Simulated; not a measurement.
# Molecular dynamics of C$_{3}$H$_{7}$BF$_{2}$ (part 1 of 2)

The run: molecular dynamics of C$_{3}$H$_{7}$BF$_{2}$, SMILES CC(C)B(F)F. Method and program: RKS PBE-d3bjatm/def2-SVP.

The geometry comes from this level: PBE0-D4/def2-TZVP. Figures and captions count atoms from 1; the log counts them from 0 in places.

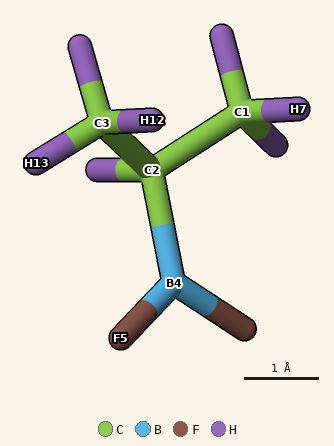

The structure as given in the input (stick view, seen at a tilt; atoms are numbered from 1 in the order of the input).

**The input**
```yaml
crystal:
  periodic: [false, false, false]
  atoms:
    - {symbol: C, position_ang: [-0.846351, -0.895630, -0.718061]}
    - {symbol: C, position_ang: [0.226930, 0.094049, -0.269528]}
    - {symbol: C, position_ang: [0.969891, -0.387207, 0.975002]}
    - {symbol: B, position_ang: [-0.311924, 1.556543, -0.130949]}
    - {symbol: F, position_ang: [0.258163, 2.445434, 0.667254]}
    - {symbol: F, position_ang: [-1.343180, 1.997469, -0.834034]}
    - {symbol: H, position_ang: [-1.607755, -1.025182, 0.056341]}
    - {symbol: H, position_ang: [-0.409844, -1.878264, -0.914447]}
    - {symbol: H, position_ang: [-1.352959, -0.562785, -1.625620]}
    - {symbol: H, position_ang: [0.965814, 0.171495, -1.085591]}
    - {symbol: H, position_ang: [1.428686, -1.363580, 0.799290]}
    - {symbol: H, position_ang: [0.286304, -0.495018, 1.821933]}
    - {symbol: H, position_ang: [1.756724, 0.307776, 1.273310]}
basis:
  gaussian: {orbitals: def2-SVP}
hamiltonian: {xc: {name: PBE}, dispersion: d3bjatm}
md: {timestep: 1 fs, n_steps: 20, ensemble: nvt_langevin, temperature: 500, initial_velocities: maxwell_boltzmann, friction: 0.01, seed: 445}
```

Hardware: 4 threads of AMD EPYC, 15 GiB of memory available, shared host.

Run as:
```bash
dft run in.yaml --threads 4 --pin off --events-out ev --progress --plain --max-ram 10444MiB
```

**The program's output**
```
Functional definition: PBE
  name "PBE"
  cite "Perdew, Burke & Ernzerhof, Phys. Rev. Lett. 77, 3865 (1996) doi:10.1103/PhysRevLett.77.3865"
  parent pbe
  parameter kappa = 0.804
  parameter beta = 0.06672455060314922
  exchange = pbe_x(kappa = kappa, mu = beta*pi^2/3)
  correlation = pbe_c(beta = beta)
1330 factors; their error is unknown
mean field evaluation 1: about -9309.1207 eV, gradient 7.1e1 eV
mean field evaluation 2: about -9292.8822 eV, gradient 1.1e2 eV
mean field evaluation 4: about -9321.0665 eV, gradient 3.7e0 eV
mean field evaluation 8: about -9321.0894 eV, gradient 3.1e-1 eV
mean field evaluation 16: about -9321.0289 eV, gradient 2.0e-3 eV
mean field -9321.02891179 eV, -342.5414944879 hartree, gradient 1.7e-5 eV, S^2 0.000000; 0 other end points of the search recorded, 0 dependent functions left out
the calculation of the forces begins
reference -9321.02894436 eV, -342.5414956850 hartree; 24, 24 occupied and 95, 95 virtual orbitals, 1330 factors
md step     0: t =     0.00 fs  T =   461.5 K  F+E_penalty+E_count = -9321.27390492 eV  E_kin = 0.775560 eV  (30 SCF iters)
these checks for a lower state are left out or cut short: starts, cluster_reference, orbital_swaps, neighbouring_geometries, increment
1330 factors; their error is unknown
mean field -9320.97194608 eV, -342.5394010366 hartree, gradient 1.6e-5 eV, S^2 0.000000; 0 other end points of the search recorded, 0 dependent functions left out
[... from here on the field's lines of each further geometry are left out, up to the last ...]
md step     1: t =     1.00 fs  T =   456.5 K  F+E_penalty+E_count = -9321.21659924 eV  E_kin = 0.767043 eV  (29 SCF iters, 3 dispersion substeps)
md step     2: t =     2.00 fs  T =   405.3 K  F+E_penalty+E_count = -9321.06995969 eV  E_kin = 0.681116 eV  (30 SCF iters, 3 dispersion substeps)
md step     3: t =     3.00 fs  T =   339.9 K  F+E_penalty+E_count = -9320.92949663 eV  E_kin = 0.571098 eV  (30 SCF iters, 3 dispersion substeps)
md step     4: t =     4.00 fs  T =   321.4 K  F+E_penalty+E_count = -9320.85189421 eV  E_kin = 0.540038 eV  (30 SCF iters, 3 dispersion substeps)
md step     5: t =     5.00 fs  T =   317.1 K  F+E_penalty+E_count = -9320.84033868 eV  E_kin = 0.532839 eV  (30 SCF iters, 3 dispersion substeps)
md step     6: t =     6.00 fs  T =   331.3 K  F+E_penalty+E_count = -9320.87533353 eV  E_kin = 0.556736 eV  (30 SCF iters, 3 dispersion substeps)
md step     7: t =     7.00 fs  T =   348.2 K  F+E_penalty+E_count = -9320.91438067 eV  E_kin = 0.585147 eV  (29 SCF iters, 3 dispersion substeps)
md step     8: t =     8.00 fs  T =   364.6 K  F+E_penalty+E_count = -9320.88242930 eV  E_kin = 0.612743 eV  (29 SCF iters, 3 dispersion substeps)
md step     9: t =     9.00 fs  T =   361.5 K  F+E_penalty+E_count = -9320.80337089 eV  E_kin = 0.607407 eV  (29 SCF iters, 3 dispersion substeps)
md step    10: t =    10.00 fs  T =   432.8 K  F+E_penalty+E_count = -9320.85837437 eV  E_kin = 0.727211 eV  (30 SCF iters, 3 dispersion substeps)
md step    11: t =    11.00 fs  T =   521.8 K  F+E_penalty+E_count = -9321.01411707 eV  E_kin = 0.876844 eV  (30 SCF iters, 3 dispersion substeps)
md step    12: t =    12.00 fs  T =   552.9 K  F+E_penalty+E_count = -9321.06894219 eV  E_kin = 0.929118 eV  (29 SCF iters, 3 dispersion substeps)
md step    13: t =    13.00 fs  T =   492.3 K  F+E_penalty+E_count = -9321.00950789 eV  E_kin = 0.827190 eV  (30 SCF iters, 3 dispersion substeps)
md step    14: t =    14.00 fs  T =   458.6 K  F+E_penalty+E_count = -9320.92159003 eV  E_kin = 0.770633 eV  (30 SCF iters, 3 dispersion substeps)
md step    15: t =    15.00 fs  T =   388.6 K  F+E_penalty+E_count = -9320.83599926 eV  E_kin = 0.653024 eV  (30 SCF iters, 3 dispersion substeps)
md step    16: t =    16.00 fs  T =   380.3 K  F+E_penalty+E_count = -9320.79320752 eV  E_kin = 0.638991 eV  (30 SCF iters, 3 dispersion substeps)
md step    17: t =    17.00 fs  T =   422.8 K  F+E_penalty+E_count = -9320.81527963 eV  E_kin = 0.710449 eV  (29 SCF iters, 3 dispersion substeps)
md step    18: t =    18.00 fs  T =   431.5 K  F+E_penalty+E_count = -9320.85130025 eV  E_kin = 0.725017 eV  (31 SCF iters, 3 dispersion substeps)
md step    19: t =    19.00 fs  T =   444.3 K  F+E_penalty+E_count = -9320.83462417 eV  E_kin = 0.746594 eV  (30 SCF iters, 3 dispersion substeps)
the calculation of the forces begins
reference -9320.54855826 eV, -342.5238418214 hartree; 24, 24 occupied and 95, 95 virtual orbitals, 1330 factors
1330 factors; their error is unknown
mean field -9320.54852397 eV, -342.5238405613 hartree, gradient 2.7e-5 eV, S^2 0.000000; 1 other end points of the search recorded, 0 dependent functions left out
the calculation of the forces begins
reference -9320.54855826 eV, -342.5238418214 hartree; 24, 24 occupied and 95, 95 virtual orbitals, 1330 factors
md step    20: t =    20.00 fs  T =   418.3 K  F+E_penalty+E_count = -9320.78958244 eV  E_kin = 0.702862 eV  (30 SCF iters, 3 dispersion substeps)
```

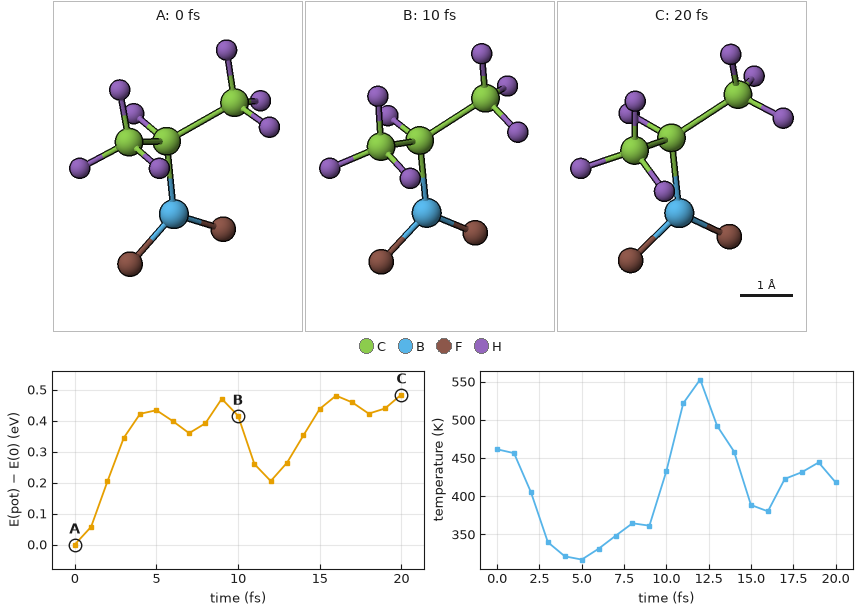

Frames of the molecular dynamics (ball-and-stick, seen at a tilt) above the curves, on which the letters mark them. The trajectory kept here has 21 frames over 20 fs. The temperature starts at 462 K, ranges from 317 to 553 K and averages 449 K over the second half. The potential energy ends 0.484 eV above its first value. After an unweighted best fit of the last frame on the first, the root-mean-square displacement is 0.25 Å.

```
Total energy: -9320.78961672 eV, -342.5327005565 hartree
Atom 0 at    -0.858411    -1.030309    -0.721418 Å, force     1.154060     2.870761    -2.529899 eV/Å
Atom 1 at     0.201008     0.045194    -0.344559 Å, force     0.492760     0.304195     1.490288 eV/Å
Atom 2 at     0.898618    -0.268746     1.068838 Å, force    -0.977427     0.207666    -0.574773 eV/Å
Atom 3 at    -0.310854     1.530706    -0.154946 Å, force     0.033423     0.771184    -0.456115 eV/Å
Atom 4 at     0.408402     2.395544     0.596610 Å, force    -0.292188    -0.358338    -0.270160 eV/Å
Atom 5 at    -1.398169     2.095532    -0.724701 Å, force     0.355392    -0.582343     0.242878 eV/Å
Atom 6 at    -1.811482    -0.992134    -0.285269 Å, force    -1.858481     0.731718     1.543062 eV/Å
Atom 7 at    -0.515489    -1.982851    -0.504059 Å, force     1.186842    -2.674482     0.179812 eV/Å
Atom 8 at    -1.121364    -0.913046    -1.811015 Å, force     0.395009    -0.390674     0.357109 eV/Å
Atom 9 at     1.090419     0.125197    -1.054565 Å, force    -0.911094    -0.346465     0.064402 eV/Å
Atom 10 at     1.131211    -1.352836     1.093861 Å, force     0.037184     0.046394     0.286235 eV/Å
Atom 11 at     0.168078     0.012435     1.887483 Å, force     0.630955    -0.463351    -0.290424 eV/Å
Atom 12 at     1.832904     0.319054     1.213886 Å, force    -0.246434    -0.116264    -0.042415 eV/Å
Dipole moment:     0.085578    -0.336544    -0.031890 e Å
```

**Trajectory as extended XYZ (Å, eV, eV/Å), 21 frames, from step=0 to step=20**
```
13
Properties=species:S:1:pos:R:3:forces:R:3 step=0 time_fs=0.0 energy=-9321.27391 temperature=461.5
C    -0.8464   -0.8956   -0.7181    0.2109   0.2152   0.0440
C     0.2269    0.0940   -0.2695   -0.1982  -0.0419   0.2258
C     0.9699   -0.3872    0.9750   -0.1100   0.1254  -0.2553
B    -0.3119    1.5565   -0.1309    0.1094  -0.2571  -0.0392
F     0.2582    2.4454    0.6673    0.2761   0.3701   0.3715
F    -1.3432    1.9975   -0.8340   -0.4683   0.1619  -0.3261
H    -1.6078   -1.0252    0.0563   -0.3904  -0.0739   0.3778
H    -0.4098   -1.8783   -0.9144    0.1872  -0.5153  -0.1064
H    -1.3530   -0.5628   -1.6256   -0.2703   0.1528  -0.4617
H     0.9658    0.1715   -1.0856    0.3332   0.0771  -0.3807
H     1.4287   -1.3636    0.7993    0.2450  -0.4992  -0.0524
H     0.2863   -0.4950    1.8219   -0.3300  -0.0570   0.4343
H     1.7567    0.3078    1.2733    0.4055   0.3420   0.1683
13
Properties=species:S:1:pos:R:3:forces:R:3 step=1 time_fs=1.0 energy=-9321.21660 temperature=456.5
C    -0.8458   -0.8957   -0.7266    0.3418  -1.3202   1.0227
C     0.2262    0.0918   -0.2672   -0.2264  -0.0056  -0.1799
C     0.9645   -0.3795    0.9765    0.7244   0.2014  -0.6529
B    -0.3131    1.5567   -0.1341    0.2364  -0.4139   0.0598
F     0.2618    2.4402    0.6629    0.3504   0.4530   0.4482
F    -1.3429    2.0026   -0.8256   -0.6586   0.2042  -0.4850
H    -1.6193   -0.9862    0.0848    0.1669  -0.1513  -0.4429
H    -0.3985   -1.9391   -0.9042   -0.4595   0.9680   0.2236
H    -1.3353   -0.5919   -1.6423   -0.4374   0.2913  -0.6998
H     0.9446    0.1674   -1.1049    0.4186   0.1033  -0.2232
H     1.4172   -1.3626    0.8265    0.2749  -0.5167  -0.1764
H     0.3070   -0.4899    1.8159   -0.8930  -0.0143   1.0349
H     1.7707    0.3084    1.2710    0.1614   0.2007   0.0711
13
Properties=species:S:1:pos:R:3:forces:R:3 step=2 time_fs=2.0 energy=-9321.06996 temperature=405.3
C    -0.8439   -0.8972   -0.7346    0.0574  -2.0727   1.6452
C     0.2239    0.0906   -0.2649   -0.0383  -0.0405  -0.7332
C     0.9601   -0.3714    0.9779    1.2772   0.0466  -0.7326
B    -0.3143    1.5558   -0.1369    0.3562  -0.4766   0.1672
F     0.2663    2.4351    0.6589    0.4050   0.4948   0.4939
F    -1.3425    2.0077   -0.8171   -0.8362   0.2412  -0.6288
H    -1.6308   -0.9450    0.1120    0.6112  -0.2993  -1.1644
H    -0.3927   -1.9930   -0.8929   -0.8179   1.9058   0.3839
H    -1.3217   -0.6142   -1.6677   -0.3897   0.2750  -0.5323
H     0.9280    0.1635   -1.1296    0.3424   0.1255   0.1254
H     1.4061   -1.3683    0.8521    0.2172  -0.3201  -0.2543
H     0.3169   -0.4840    1.8195   -1.1152   0.0676   1.2431
H     1.7833    0.3116    1.2689   -0.0692   0.0528  -0.0131
13
Properties=species:S:1:pos:R:3:forces:R:3 step=3 time_fs=3.0 energy=-9320.92950 temperature=339.9
C    -0.8422   -0.8992   -0.7408   -0.2505  -2.3245   1.7791
C     0.2206    0.0888   -0.2624    0.2522  -0.0474  -1.3429
C     0.9559   -0.3631    0.9793    1.3996  -0.4076  -0.3601
B    -0.3151    1.5535   -0.1387    0.4322  -0.4526   0.2450
F     0.2717    2.4306    0.6552    0.4401   0.4974   0.5120
F    -1.3425    2.0128   -0.8090   -0.9554   0.2526  -0.7255
H    -1.6338   -0.9040    0.1283    0.7588  -0.4910  -1.5588
H    -0.3932   -2.0326   -0.8794   -0.9767   2.4188   0.4440
H    -1.3113   -0.6333   -1.6967   -0.2302   0.2030  -0.1396
H     0.9170    0.1625   -1.1550    0.1768   0.1312   0.5625
H     1.3931   -1.3807    0.8760    0.0853   0.0500  -0.2924
H     0.3146   -0.4758    1.8351   -0.9111   0.2018   0.9304
H     1.7946    0.3125    1.2636   -0.2211  -0.0316  -0.0536
13
Properties=species:S:1:pos:R:3:forces:R:3 step=4 time_fs=4.0 energy=-9320.85189 temperature=321.4
C    -0.8410   -0.9023   -0.7445   -0.4475  -2.2416   1.4499
C     0.2171    0.0862   -0.2600    0.5220  -0.0012  -1.8615
C     0.9528   -0.3551    0.9806    1.1099  -0.9461   0.3326
B    -0.3150    1.5506   -0.1398    0.4599  -0.4065   0.2835
F     0.2777    2.4265    0.6513    0.4714   0.4930   0.5239
F    -1.3426    2.0174   -0.8017   -1.0219   0.2449  -0.7814
H    -1.6243   -0.8645    0.1273    0.5850  -0.6843  -1.5810
H    -0.4022   -2.0525   -0.8628   -0.9824   2.5809   0.4484
H    -1.3035   -0.6518   -1.7269   -0.0156   0.1258   0.3669
H     0.9101    0.1633   -1.1759    0.0333   0.1249   0.9358
H     1.3765   -1.3936    0.8975   -0.0207   0.3787  -0.3184
H     0.3049   -0.4660    1.8620   -0.4229   0.3623   0.2487
H     1.8050    0.3089    1.2546   -0.2706  -0.0308  -0.0473
13
Properties=species:S:1:pos:R:3:forces:R:3 step=5 time_fs=5.0 energy=-9320.84034 temperature=317.1
C    -0.8403   -0.9079   -0.7463   -0.5317  -1.8494   0.8450
C     0.2138    0.0828   -0.2585    0.7203   0.1043  -2.2208
C     0.9511   -0.3474    0.9821    0.6979  -1.3619   1.0354
B    -0.3142    1.5479   -0.1409    0.4432  -0.3927   0.2860
F     0.2841    2.4218    0.6473    0.5137   0.5109   0.5492
F    -1.3428    2.0218   -0.7951   -1.0569   0.2306  -0.8139
H    -1.6087   -0.8308    0.1119    0.1951  -0.8279  -1.3215
H    -0.4202   -2.0480   -0.8432   -0.8465   2.3631   0.4158
H    -1.2968   -0.6697   -1.7555    0.1903   0.0680   0.8655
H     0.9053    0.1671   -1.1906   -0.0569   0.0980   1.1941
H     1.3584   -1.4027    0.9127   -0.0784   0.5988  -0.3085
H     0.2919   -0.4507    1.8935    0.1060   0.4758  -0.4868
H     1.8155    0.3047    1.2457   -0.2959  -0.0176  -0.0394
13
Properties=species:S:1:pos:R:3:forces:R:3 step=6 time_fs=6.0 energy=-9320.87533 temperature=331.3
C    -0.8398   -0.9156   -0.7464   -0.5246  -1.1302   0.2185
C     0.2109    0.0783   -0.2586    0.8348   0.2671  -2.3445
C     0.9502   -0.3403    0.9842    0.3060  -1.5988   1.5029
B    -0.3130    1.5447   -0.1415    0.3838  -0.3800   0.2573
F     0.2908    2.4170    0.6434    0.5540   0.5242   0.5716
F    -1.3433    2.0266   -0.7887   -1.0485   0.1982  -0.8147
H    -1.5926   -0.8076    0.0882   -0.3222  -0.8782  -0.8680
H    -0.4443   -2.0213   -0.8229   -0.5449   1.6665   0.3580
H    -1.2883   -0.6873   -1.7749    0.2985   0.0617   1.1593
H     0.9012    0.1729   -1.1974   -0.0740   0.0536   1.2999
H     1.3396   -1.4065    0.9239   -0.0753   0.6889  -0.2735
H     0.2820   -0.4293    1.9218    0.4733   0.5100  -1.0258
H     1.8221    0.3018    1.2398   -0.2609   0.0170  -0.0410
```
